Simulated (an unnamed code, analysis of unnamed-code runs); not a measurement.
## Charge state −1 of Au_Si in Si (Fd-3m)

Wanted: the geometry of Au_Si at charge −1 in Si (Fd-3m), and the states that it brings. We take a cell of 64 host atoms with 1 Si taken out and 1 Au put in.

Main program and level: unnamed code; plane-wave PAW DFT, PBE; relaxation and single points of a defect supercell at fixed charge in a uniform background.

**1. Set-up**

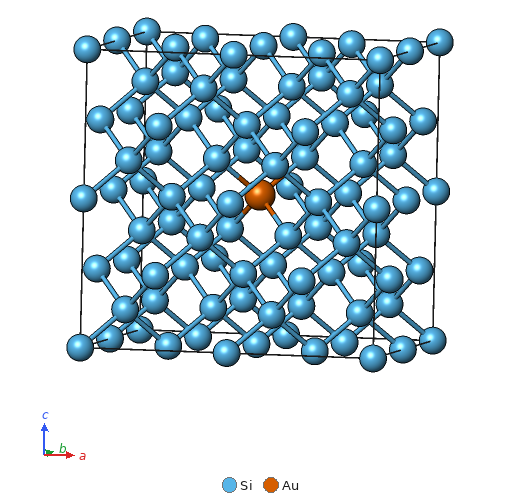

Start, viewed slightly off an axis; silicon blue, gold orange. Bonds to atoms that aren't drawn are left out. Some periodic images of atoms are drawn too.

The cell holds 64 atoms: 63 Si and 1 Au. Cell: a = 10.940 Å, b = 10.940 Å, c = 10.940 Å, α = 90.0°, β = 90.0°, γ = 90.0°. It derives from Si (space group Fd-3m). Nearest the centre at fractional (0.500, 0.500, 0.500): Au57 at 0.00 Å, Si16 at 2.37 Å, Si38 at 2.37 Å, Si23 at 2.37 Å, Si61 at 2.37 Å, Si28 at 3.87 Å, Si19 at 3.87 Å, Si12 at 3.87 Å. The cell carries charge −1.

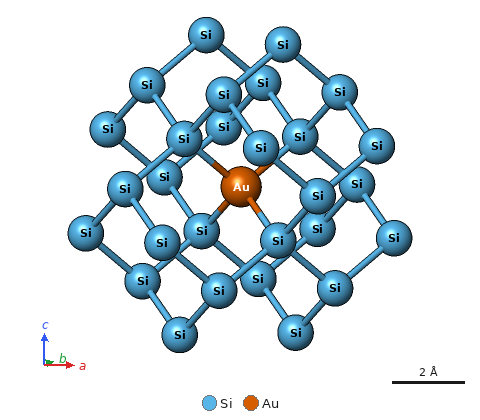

The atoms within 5 Å of the centre.

The host's dielectric constants go in as inputs: 12.98 for the electrons alone, 12.98 with the ions, from a response run on this crystal (DFPT, PBE) at that run's own cell.

The cell's shortest repeat is 10.9 Å.

The total moment is held at 2 μB.

**2. Relaxing the atoms, PBE**

Random displacements of about 0.05 Å break the site symmetry at the start, so that the relaxation can reach a distorted minimum if there is one. Forces are taken at the zone centre alone. The cell holds 1 electron more than the neutral one, with a uniform background that keeps it neutral on the whole. The moment is locked at 2 μB to get this spin state; other moments, where tried, are runs of their own.

Input file qm1_M2.relax_smeared/input.yaml:

```yaml
crystal:
  lattice:
    - [10.93964194, 0.0, 0.0]
    - [0.0, 10.93964194, 0.0]
    - [0.0, 0.0, 10.93964194]
  atoms:
    - { symbol: Si, position: [0.0, 0.0, 0.0] }
    - { symbol: Si, position: [0.0, 0.25, 0.25] }
    - { symbol: Si, position: [0.25, 0.0, 0.25] }
    - { symbol: Si, position: [0.25, 0.25, 0.0] }
    - { symbol: Si, position: [0.125, 0.125, 0.125] }
    - { symbol: Si, position: [0.125, 0.375, 0.375] }
    - { symbol: Si, position: [0.375, 0.125, 0.375] }
    - { symbol: Si, position: [0.375, 0.375, 0.125] }
    - { symbol: Si, position: [0.0, 0.0, 0.5] }
    - { symbol: Si, position: [0.0, 0.25, 0.75] }
    - { symbol: Si, position: [0.25, 0.0, 0.75] }
    - { symbol: Si, position: [0.25, 0.25, 0.5] }
    - { symbol: Si, position: [0.125, 0.125, 0.625] }
    - { symbol: Si, position: [0.125, 0.375, 0.875] }
    - { symbol: Si, position: [0.375, 0.125, 0.875] }
    - { symbol: Si, position: [0.375, 0.375, 0.625] }
    - { symbol: Si, position: [0.0, 0.5, 0.0] }
    - { symbol: Si, position: [0.0, 0.75, 0.25] }
    - { symbol: Si, position: [0.25, 0.5, 0.25] }
    - { symbol: Si, position: [0.25, 0.75, 0.0] }
    - { symbol: Si, position: [0.125, 0.625, 0.125] }
    - { symbol: Si, position: [0.125, 0.875, 0.375] }
    - { symbol: Si, position: [0.375, 0.625, 0.375] }
    - { symbol: Si, position: [0.375, 0.875, 0.125] }
    - { symbol: Si, position: [0.0, 0.5, 0.5] }
    - { symbol: Si, position: [0.0, 0.75, 0.75] }
    - { symbol: Si, position: [0.25, 0.5, 0.75] }
    - { symbol: Si, position: [0.25, 0.75, 0.5] }
    - { symbol: Si, position: [0.125, 0.625, 0.625] }
    - { symbol: Si, position: [0.125, 0.875, 0.875] }
    - { symbol: Si, position: [0.375, 0.625, 0.875] }
    - { symbol: Si, position: [0.375, 0.875, 0.625] }
    - { symbol: Si, position: [0.5, 0.0, 0.0] }
    - { symbol: Si, position: [0.5, 0.25, 0.25] }
    - { symbol: Si, position: [0.75, 0.0, 0.25] }
    - { symbol: Si, position: [0.75, 0.25, 0.0] }
    - { symbol: Si, position: [0.625, 0.125, 0.125] }
    - { symbol: Si, position: [0.625, 0.375, 0.375] }
    - { symbol: Si, position: [0.875, 0.125, 0.375] }
    - { symbol: Si, position: [0.875, 0.375, 0.125] }
    - { symbol: Si, position: [0.5, 0.0, 0.5] }
    - { symbol: Si, position: [0.5, 0.25, 0.75] }
    - { symbol: Si, position: [0.75, 0.0, 0.75] }
    - { symbol: Si, position: [0.75, 0.25, 0.5] }
    - { symbol: Si, position: [0.625, 0.125, 0.625] }
    - { symbol: Si, position: [0.625, 0.375, 0.875] }
    - { symbol: Si, position: [0.875, 0.125, 0.875] }
    - { symbol: Si, position: [0.875, 0.375, 0.625] }
    - { symbol: Si, position: [0.5, 0.5, 0.0] }
    - { symbol: Si, position: [0.5, 0.75, 0.25] }
    - { symbol: Si, position: [0.75, 0.5, 0.25] }
    - { symbol: Si, position: [0.75, 0.75, 0.0] }
    - { symbol: Si, position: [0.625, 0.625, 0.125] }
    - { symbol: Si, position: [0.625, 0.875, 0.375] }
    - { symbol: Si, position: [0.875, 0.625, 0.375] }
    - { symbol: Si, position: [0.875, 0.875, 0.125] }
    - { symbol: Au, position: [0.5, 0.5, 0.5] }
    - { symbol: Si, position: [0.5, 0.75, 0.75] }
    - { symbol: Si, position: [0.75, 0.5, 0.75] }
    - { symbol: Si, position: [0.75, 0.75, 0.5] }
    - { symbol: Si, position: [0.625, 0.625, 0.625] }
    - { symbol: Si, position: [0.625, 0.875, 0.875] }
    - { symbol: Si, position: [0.875, 0.625, 0.875] }
    - { symbol: Si, position: [0.875, 0.875, 0.625] }
  host:
    repeats: [2, 2, 2]
    atoms:
      - { symbol: Si, position: [0.0, 0.0, 0.0] }
      - { symbol: Si, position: [0.0, 0.5, 0.5] }
      # ... 6 more atoms of the perfect host
total_charge: -1
basis:
  ecutwfc: 420
  xc_grid: 2
hamiltonian:
  xc: pbe
kpoints:
  mp_grid: { grid: [1, 1, 1] }
magnetization:
  spin_polarized: true
  initial_magnetization: 2
  spin_locking: { lock_magnetization: hard }
scf:
  occupations: { method: fermi_dirac, width: 0.01 }
  max_iter: 80
output:
  forces: true
  charged_corrections:
    epsilon: 12.98
    static_epsilon: 12.98
    defect_position: [0.5, 0.5, 0.5]
relax:
  f_tol: 0.01
  max_steps: 80
  random_displacement: { amplitude: 0.05, seed: 5716 }
checkpoint:
  write: "../qm1_M2.relax_smeared.run"
  compress: false
  write_wavefunctions: true
  write_every: 100000
```

Run with:

```sh
$ dft run input.yaml --threads 4 --pin off --max-ram 8478MiB --backend cpu --events-out ev --progress --plain --runs-dir out
```

Numbers of over 12 decimals in the logs are rounded to 6 here.

Log:

```text
[... repeated set-up lines and file paths are left out, and long positions are rounded to six places ...]
Engine: dft, aarch64-unknown-linux-gnu
Pseudopotentials: kind: paw
Pseudopotential: Si, paw, valence charge 4, recommended cutoff 420 eV (normal), Si.paw
Pseudopotential: Au, paw, valence charge 19, recommended cutoff 420 eV (normal), Au.paw
Functional definition: PBE
  parameter kappa = 0.804
  parameter beta = 0.066725
  exchange = pbe_x(kappa = kappa, mu = beta*pi^2/3)
  correlation = pbe_c(beta = beta)
Crystal: 64 atoms, lattice volume = 1309.210 Å³
Basis set: ecut = 420 eV, 25677 PW (Γ), exchange–correlation on 150×150×150 points (8 copies of the dense FFT grid, shifted against one another)
Bands: 201, of which v1, the nominal top of the filled ones, is band 136 counted from 1 (135 counted from 0)
Symmetry: 1 space group operations
k-points: 1
Non-local potential: Si, projectors of the file, l = 0: 2, l = 1: 2, l = 2: 2
Non-local potential: Au, projectors of the file, l = 0: 3, l = 1: 2, l = 2: 2, l = 3: 1
PAW form: soft (Blöchl's): semilocal exchange-correlation on the pseudo side does not see the compensation charge
PAW one-centre angular grid: Si, 110 points (default); XC on 64 Gauss nodes
PAW one-centre angular grid: Au, 590 points (default); XC on 64 Gauss nodes
Initial density: superposition of atomic densities (chi_scale 0.1, normalization cell, long waves kept (reshape's long-wave potential 0.41 eV rms))
Starting moments: Σ|m| = 2 μB on 64 of 64 sites
Initial wavefunctions: pseudopotential atomic-orbital guess
Functional: x = pbe(κ = 0.804, μ = 0.219515), c = pbe(β = 0.066725)
SCF iter   1: F=—  HF=-53239.487653 eV  |F-HF|=—  |Δ(HF+E_count)|=         —  Δρ=6.03e-2 (↑6.02e-2 ↓6.03e-2)  dr2=7.13e2  dr2_m=5.50e-3  M=2.000 μB ∫|m|=2.000 μB  β_m=0.30  ethr=3.10e-3  ⟨swp⟩=7.0  Hψ=2006  notcnv=0  defer=46
preconditioner: auto → Kerker (q_TF=auto, 2.100 Å⁻¹)  [metal: Δε(μ)=0.011 eV  Ē_g=7.945 eV  σ=0.010 eV  W_gap=0.27  n_scr=202 (ndim 8)  ℏωp=16.7 eV  f_vac=0.000  D(μ)=94.37/eV (n_scr^D=1020)]
spin=Collinear: Kerker preconditioning applied to the charge; magnetization (m = ρ↑ − ρ↓) channel mixes plain (no charge-response kernel on spin).
SCF iter   2: F=—  HF=-53195.270652 eV  |F-HF|=—  |Δ(HF+E_count)|=    4.42e1  Δρ=2.01e-2 (↑1.97e-2 ↓2.01e-2)  dr2=3.95e1  dr2_m=4.22e-3  M=2.000 μB ∫|m|=2.000 μB  β_m=0.30  ethr=3.10e-3  ⟨swp⟩=6.0  Hψ=2116  notcnv=0  defer=114
SCF iter   3: F=—  HF=-53192.467926 eV  |F-HF|=—  |Δ(HF+E_count)|=    2.80e0  Δρ=1.46e-2 (↑1.43e-2 ↓1.46e-2)  dr2=1.70e1  dr2_m=5.98e-3  M=2.000 μB ∫|m|=2.005 μB  β_m=0.59  ethr=3.10e-3  ⟨swp⟩=11.5  Hψ=1781  notcnv=0  defer=98
SCF iter   4: F=—  HF=-53189.953360 eV  |F-HF|=—  |Δ(HF+E_count)|=    2.51e0  Δρ=4.63e-3 (↑4.63e-3 ↓4.59e-3)  dr2=3.81e0  dr2_m=3.07e-3  M=2.000 μB ∫|m|=2.106 μB  β_m=0.61  ethr=3.10e-3  ⟨swp⟩=3.0  Hψ=610  notcnv=0  defer=98
SCF iter   5: F=—  HF=-53189.692180 eV  |F-HF|=—  |Δ(HF+E_count)|=   2.61e-1  Δρ=1.86e-3 (↑1.86e-3 ↓1.70e-3)  dr2=3.63e-1  dr2_m=5.81e-3  M=2.000 μB ∫|m|=2.159 μB  β_m=0.72  ethr=1.40e-3  ⟨swp⟩=1.5  Hψ=465  notcnv=0  defer=98
SCF iter   6: F=—  HF=-53189.769253 eV  |F-HF|=—  |Δ(HF+E_count)|=   7.71e-2  Δρ=1.15e-3 (↑1.15e-3 ↓8.38e-4)  dr2=7.34e-2  dr2_m=2.34e-3  M=2.000 μB ∫|m|=2.146 μB  β_m=0.86  ethr=1.33e-4  ⟨swp⟩=14.0  Hψ=1191  notcnv=0  defer=102
SCF iter   7: F=—  HF=-53189.807784 eV  |F-HF|=—  |Δ(HF+E_count)|=   3.85e-2  Δρ=6.09e-4 (↑2.57e-4 ↓6.09e-4)  dr2=2.49e-2  dr2_m=7.64e-4  M=2.000 μB ∫|m|=2.162 μB  β_m=0.79  ethr=2.70e-5  ⟨swp⟩=6.0  Hψ=706  notcnv=0  defer=100
SCF iter   8: F=—  HF=-53189.807664 eV  |F-HF|=—  |Δ(HF+E_count)|=   1.20e-4  Δρ=2.46e-4 (↑1.68e-4 ↓2.46e-4)  dr2=4.36e-3  dr2_m=1.94e-4  M=2.000 μB ∫|m|=2.179 μB  β_m=0.88  ethr=9.14e-6  ⟨swp⟩=4.5  Hψ=607  notcnv=0  defer=99
SCF iter   9: F=—  HF=-53189.808144 eV  |F-HF|=—  |Δ(HF+E_count)|=   4.80e-4  Δρ=1.23e-4 (↑9.06e-5 ↓1.23e-4)  dr2=9.09e-4  dr2_m=6.85e-5  M=2.000 μB ∫|m|=2.200 μB  β_m=0.94  ethr=1.60e-6  ⟨swp⟩=2.5  Hψ=491  notcnv=0  defer=98
SCF iter  10: F=—  HF=-53189.807660 eV  |F-HF|=—  |Δ(HF+E_count)|=   4.83e-4  Δρ=8.00e-5 (↑3.21e-5 ↓8.00e-5)  dr2=4.37e-4  dr2_m=2.36e-5  M=2.000 μB ∫|m|=2.234 μB  β_m=0.97  ethr=3.34e-7  ⟨swp⟩=3.0  Hψ=714  notcnv=0  defer=98
SCF iter  11: F=—  HF=-53189.807705 eV  |F-HF|=—  |Δ(HF+E_count)|=   4.42e-5  Δρ=3.81e-5 (↑2.07e-5 ↓3.81e-5)  dr2=3.90e-5  dr2_m=7.49e-6  M=2.000 μB ∫|m|=2.246 μB  β_m=0.99  ethr=1.61e-7  ⟨swp⟩=2.5  Hψ=479  notcnv=0  defer=98
SCF iter  12: F=—  HF=-53189.807744 eV  |F-HF|=—  |Δ(HF+E_count)|=   3.90e-5  Δρ=1.82e-5 (↑1.17e-5 ↓1.82e-5)  dr2=2.81e-5  dr2_m=1.14e-6  M=2.000 μB ∫|m|=2.261 μB  β_m=0.99  ethr=1.43e-8  ⟨swp⟩=4.0  Hψ=591  notcnv=0  defer=98
SCF iter  13: F=—  HF=-53189.807747 eV  |F-HF|=—  |Δ(HF+E_count)|=   3.35e-6  Δρ=9.27e-6 (↑6.38e-6 ↓9.27e-6)  dr2=7.37e-6  dr2_m=2.17e-7  M=2.000 μB ∫|m|=2.264 μB  β_m=0.85  ethr=1.03e-8  ⟨swp⟩=2.5  Hψ=572  notcnv=0  defer=98
SCF iter  14: F=—  HF=-53189.807747 eV  |F-HF|=—  |Δ(HF+E_count)|=   4.99e-7  Δρ=3.75e-6 (↑2.16e-6 ↓3.75e-6)  dr2=5.14e-7  dr2_m=7.23e-8  M=2.000 μB ∫|m|=2.266 μB  β_m=0.88  ethr=9.19e-10  ⟨swp⟩=6.0  Hψ=1126  notcnv=0
SCF iter  15: F=-53189.807747 eV  HF=-53189.807747 eV  |F-HF|=6.69e-10  |Δ(HF+E_count)|=   3.23e-7  Δρ=1.05e-6 (↑7.71e-7 ↓1.05e-6)  dr2=4.70e-8  dr2_m=6.21e-9  M=2.000 μB ∫|m|=2.267 μB  ethr=1.89e-10  ⟨swp⟩=5.5  Hψ=957  notcnv=0
SCF 1 converged in 15 iterations: F = -53189.807747 eV  dr2 = 4.70e-8
  greatest PAW one-centre occupation: 1.000 electrons in one spin orbital (limit 2), on the Au atom at site 56 (counted from 0), in its partial waves of l = 0
relax step   1: F+E_penalty+E_count = -53189.80774683 eV  Δ(F+E_penalty+E_count) = +0.000e0 eV  max|allowed force component| = 1.223e0 eV/Å  Δτ_max = 0.0000 Å  (15 SCF iters, dr2 threshold 2.50e-6 eV, accepted)
[... the SCF cycles and remarks between the steps are left out from here to the last step ...]
relax step   2: F+E_penalty+E_count = -53190.80610861 eV  Δ(F+E_penalty+E_count) = -9.984e-1 eV  max|allowed force component| = 3.518e-1 eV/Å  Δτ_max = 0.0762 Å  (8 SCF iters, dr2 threshold 9.35e-5 eV, accepted)
relax step   3: F+E_penalty+E_count = -53190.71477802 eV  Δ(F+E_penalty+E_count) = +9.133e-2 eV  max|allowed force component| = 6.776e-1 eV/Å  Δτ_max = 0.2000 Å  (10 SCF iters, dr2 threshold 7.73e-6 eV, rejected (line search))
relax step   4: F+E_penalty+E_count = -53190.89789315 eV  Δ(F+E_penalty+E_count) = -9.178e-2 eV  max|allowed force component| = 1.086e-1 eV/Å  Δτ_max = 0.0521 Å  (12 SCF iters, accepted)
relax step   5: F+E_penalty+E_count = -53190.87643080 eV  Δ(F+E_penalty+E_count) = +2.146e-2 eV  max|allowed force component| = 3.142e-1 eV/Å  Δτ_max = 0.1000 Å  (9 SCF iters, dr2 threshold 9.76e-7 eV, rejected (line search))
relax step   6: F+E_penalty+E_count = -53190.90870995 eV  Δ(F+E_penalty+E_count) = -1.082e-2 eV  max|allowed force component| = 5.667e-2 eV/Å  Δτ_max = 0.0305 Å  (10 SCF iters, accepted)
relax step   7: F+E_penalty+E_count = -53190.90901890 eV  Δ(F+E_penalty+E_count) = -3.090e-4 eV  max|allowed force component| = 1.244e-1 eV/Å  Δτ_max = 0.0410 Å  (9 SCF iters, dr2 threshold 3.06e-7 eV, accepted)
relax step   8: F+E_penalty+E_count = -53190.91309801 eV  Δ(F+E_penalty+E_count) = -4.079e-3 eV  max|allowed force component| = 3.362e-2 eV/Å  Δτ_max = 0.0215 Å  (7 SCF iters, dr2 threshold 4.21e-6 eV, accepted)
relax step   9: F+E_penalty+E_count = -53190.90900585 eV  Δ(F+E_penalty+E_count) = +4.092e-3 eV  max|allowed force component| = 7.243e-2 eV/Å  Δτ_max = 0.0567 Å  (10 SCF iters, rejected (line search))
relax step  10: F+E_penalty+E_count = -53190.91449712 eV  Δ(F+E_penalty+E_count) = -1.399e-3 eV  max|allowed force component| = 1.318e-2 eV/Å  Δτ_max = 0.0168 Å  (10 SCF iters, accepted)
SCF iter   1: F=—  HF=-53190.915332 eV  |F-HF|=—  |Δ(HF+E_count)|=         —  Δρ=6.49e-5 (↑6.49e-5 ↓6.11e-5)  dr2=2.33e-4  dr2_m=1.46e-6  M=2.000 μB ∫|m|=2.243 μB  β_m=0.30  ethr=2.60e-6  ⟨swp⟩=4.5  Hψ=845  notcnv=0  defer=96
SCF iter   2: F=—  HF=-53190.915309 eV  |F-HF|=—  |Δ(HF+E_count)|=   2.29e-5  Δρ=4.63e-5 (↑4.63e-5 ↓4.28e-5)  dr2=9.51e-5  dr2_m=8.44e-7  M=2.000 μB ∫|m|=2.243 μB  β_m=0.58  ethr=8.56e-8  ⟨swp⟩=2.0  Hψ=568  notcnv=0  defer=96
SCF iter   3: F=—  HF=-53190.914598 eV  |F-HF|=—  |Δ(HF+E_count)|=   7.11e-4  Δρ=1.01e-5 (↑1.01e-5 ↓8.85e-6)  dr2=5.25e-6  dr2_m=1.10e-7  M=2.000 μB ∫|m|=2.243 μB  β_m=0.68  ethr=3.50e-8  ⟨swp⟩=2.0  Hψ=576  notcnv=0  defer=96
SCF iter   4: F=—  HF=-53190.914598 eV  |F-HF|=—  |Δ(HF+E_count)|=   4.24e-7  Δρ=5.21e-6 (↑5.21e-6 ↓4.30e-6)  dr2=3.10e-6  dr2_m=2.82e-8  M=2.000 μB ∫|m|=2.243 μB  β_m=0.65  ethr=1.93e-9  ⟨swp⟩=2.0  Hψ=576  notcnv=0  defer=96
SCF iter   5: F=—  HF=-53190.914598 eV  |F-HF|=—  |Δ(HF+E_count)|=   1.24e-7  Δρ=1.64e-6 (↑1.64e-6 ↓1.15e-6)  dr2=1.27e-7  dr2_m=7.96e-9  M=2.000 μB ∫|m|=2.243 μB  β_m=0.69  ethr=1.14e-9  ⟨swp⟩=2.0  Hψ=480  notcnv=0  defer=96
iter 6 did not close the SCF: its close was put off for a magnetic moment that had not settled (scf_convergence_deferred on its scf_iter line)
SCF iter   6: F=-53190.914598 eV  HF=-53190.914598 eV  |F-HF|=1.27e-8  |Δ(HF+E_count)|=   5.44e-8  Δρ=6.82e-7 (↑6.82e-7 ↓6.28e-7)  dr2=1.67e-8  dr2_m=2.55e-9  M=2.000 μB ∫|m|=2.243 μB  β_m=0.85  ethr=3.68e-11  ⟨swp⟩=4.0  Hψ=988  notcnv=0
SCF iter   7: F=-53190.914598 eV  HF=-53190.914598 eV  |F-HF|=5.31e-10  |Δ(HF+E_count)|=   2.09e-8  Δρ=2.03e-7 (↑2.03e-7 ↓1.79e-7)  dr2=2.11e-9  dr2_m=1.95e-10  M=2.000 μB ∫|m|=2.243 μB  ethr=6.14e-12  ⟨swp⟩=2.0  Hψ=994  notcnv=0
SCF 11 converged in 7 iterations: F = -53190.914598 eV  dr2 = 2.11e-9
relax step  11: F+E_penalty+E_count = -53190.91459826 eV  Δ(F+E_penalty+E_count) = -1.011e-4 eV  max|allowed force component| = 5.747e-3 eV/Å  Δτ_max = 0.0035 Å  (7 SCF iters, accepted)
NSCF: frozen V_eff on 1 k-points
the band table was solved once a step of the walk had ended and its energy, with any forces and stress, was formed, with the checks that follow a solve (2138 applications of the Hamiltonian). They found nothing against the state; [...]
SCF converged after 7 iterations
Stability checked in part: among states of this total moment the steps that led to this state did not find it unstable. No probe was made; neither looks for a lower state of another moment (fixed_total_moment; see scf.lower_state_search)
Magnetization: 2.0000 μB (137.0000 up, 135.0000 down)
Absolute magnetization: 2.2519 μB (∫|ρ↑−ρ↓|, with the PAW one-centre terms)
Spin contamination: 0.0282 ħ² per cell (⟨S²⟩ above its minimum at these occupations)
Per-site moments (μB) at R_I (Å): [(0.00603782, 0.979739), (-0.00111451, 0.975628), (0.00266366, 0.975190), [... 61 left out ...]
Free energy (F): -53190.914598 eV
Harris-Foulkes:  -53190.914598 eV  (|F-HF|=5.31e-10)
Internal energy: -53190.914445 eV  (E = F + TS)
E sigma→0 (E₀):  -53190.914522 eV
Entropy (-TS):   -0.000153 eV (-0.002 meV/atom)
Fermi energy:    6.865129 (↑ 6.865689, ↓ 6.863344) eV
--- Per-component energies (eV) ---
  E_band       = -178.357880
  E_kinetic    = 3160.151820
  E_local      = -6242.592572  (includes V_loc(G=0)·N_el)
  E_nonlocal   = 1700.732692
  E_hartree    = 2472.964901
  E_xc         = -3708.609450
  E_vxc        = -3225.412618  (∫ρ·V_xc dr)
  E_paw        = -42012.471993  (= ΣΔE_a)
  E_vpaw       = -517.169182  (= ΣTr[D̂ρ^β])
  E_aug_tail   = 0.001893  (compensation charges beyond the density's cutoff)
  E_ewald      = -8561.091737
  E_smearing   = -0.000153  (= −TS)
  E_closure    = -0.000000  (closes the sum)
  E_deformation_potential = -12.437741  (in the stress; not in F)
  Σ components = -53190.914598   (vs F -53190.914598, Δ=0.00e0)
--- Forces (eV/Å), atoms counted from 1 ---
  atom   1  Si     0.00169830    -0.00330915    -0.00130435
  atom   2  Si     0.00309242     0.00166954    -0.00021300
  [... 9 atoms left out ...]
  atom  12  Si     0.00041437     0.00022191     0.00118988
  [... 3 atoms left out ...]
  atom  16  Si    -0.00383373     0.00063890     0.00162292
  [... 2 atoms left out ...]
  atom  19  Si    -0.00056396    -0.00076822     0.00024382
  [... 3 atoms left out ...]
  atom  23  Si    -0.00098330     0.00015091     0.00215466
  [... 4 atoms left out ...]
  atom  28  Si     0.00016750     0.00048108    -0.00288329
  [... 9 atoms left out ...]
  atom  38  Si     0.00170491    -0.00090303    -0.00149296
  [... 3 atoms left out ...]
  atom  42  Si    -0.00193783     0.00047049    -0.00031449
  [... 1 atom left out ...]
  atom  44  Si     0.00053265     0.00025366    -0.00069003
  [... 12 atoms left out ...]
  atom  57  Au     0.00323424    -0.00574602    -0.00181983
  [... 3 atoms left out ...]
  atom  61  Si    -0.00123508    -0.00008517    -0.00144965
  [... 3 atoms left out ...]
  max |Σ_I F_I| component: 4.68e-5 eV/Å
--- Charged-cell corrections in eV (Makov–Payne, q = -1.000 e, ε = 12.980) ---
  F (periodic)     = -53190.914598  (uncorrected; the corrections below are reported, never added to it)
  E_corr1          = +0.143863  (monopole, q²α_M/2εL)
  F Makov-Payne    = -53190.770735  (F + E_corr1; no measured alignment; for a localised charge, not one spread in a band: unchecked)
  no potential alignment in this run, which stands beside a crystal: run the host's input off dft write-host-input, and read the two finished runs by dft place-levels (neither reads a slab, a wire or a sheet, whose cell leaves a vacuum)
--- Band table (eV) ---
  k-point 0 ↑: bands = ["-99.8749", "-51.2946", "-51.2652", "-51.2650", [... 193 left out ...] "10.8831", "10.8913", "10.9035", "10.9113"]
  k-point 0 ↓: bands = ["-99.8175", "-51.2227", "-51.2081", "-51.2077", [... 193 left out ...] "10.9006", "10.9074", "10.9179", "10.9265"]
--- Relaxed structure (11 steps of the walk, 8 accepted, 0 SCFs on fresh bases) ---
  F+E_penalty+E_count = -53190.91459826 eV   max|allowed force component| = 5.747e-3 eV/Å
  atoms:
    - { symbol: Si, position: [4.338012550699596e-6, 0.000806, -0.000424] }
    - { symbol: Si, position: [-0.000839, 0.249108, 0.248328] }
    [... 9 atoms left out ...]
    - { symbol: Si, position: [0.247646, 0.249534, 0.500723] }
    [... 3 atoms left out ...]
    - { symbol: Si, position: [0.367472, 0.376037, 0.623618] }
    [... 2 atoms left out ...]
    - { symbol: Si, position: [0.246951, 0.501126, 0.248327] }
    [... 3 atoms left out ...]
    - { symbol: Si, position: [0.365727, 0.625661, 0.373789] }
    [... 4 atoms left out ...]
    - { symbol: Si, position: [0.246671, 0.751196, 0.498131] }
    [... 9 atoms left out ...]
    - { symbol: Si, position: [0.632206, 0.376508, 0.375716] }
    [... 3 atoms left out ...]
    - { symbol: Si, position: [0.497070, 0.253070, 0.746181] }
    [... 1 atom left out ...]
    - { symbol: Si, position: [0.752327, 0.249662, 0.498056] }
    [... 12 atoms left out ...]
    - { symbol: Au, position: [0.499882, 0.503265, 0.500038] }
    [... 3 atoms left out ...]
    - { symbol: Si, position: [0.634744, 0.625895, 0.625295] }
    [... 3 atoms left out ...]
```

It took 3.3 min on 4 threads of Arm Neoverse V2, shared host; peak memory 1.8 GiB; 12 min of CPU time.

[end of part 1 of 2]

[Logs are printed without paths, hosts, clocks, repeated set-up lines and the standing remarks that a program may print on its own settings, such as how far it seeks lower states.]

[Hosts, paths, dates, database ids (printed as entryN), source tags and the programs' standing remarks are cut or masked in the printed files.]

[A defect's name tells the site on which it was built; relaxed atoms can leave that site.]

[For some hosts the program warned that the k-mesh of the response run may be too coarse for force constants and the static dielectric constant; such warnings are not shown here.]
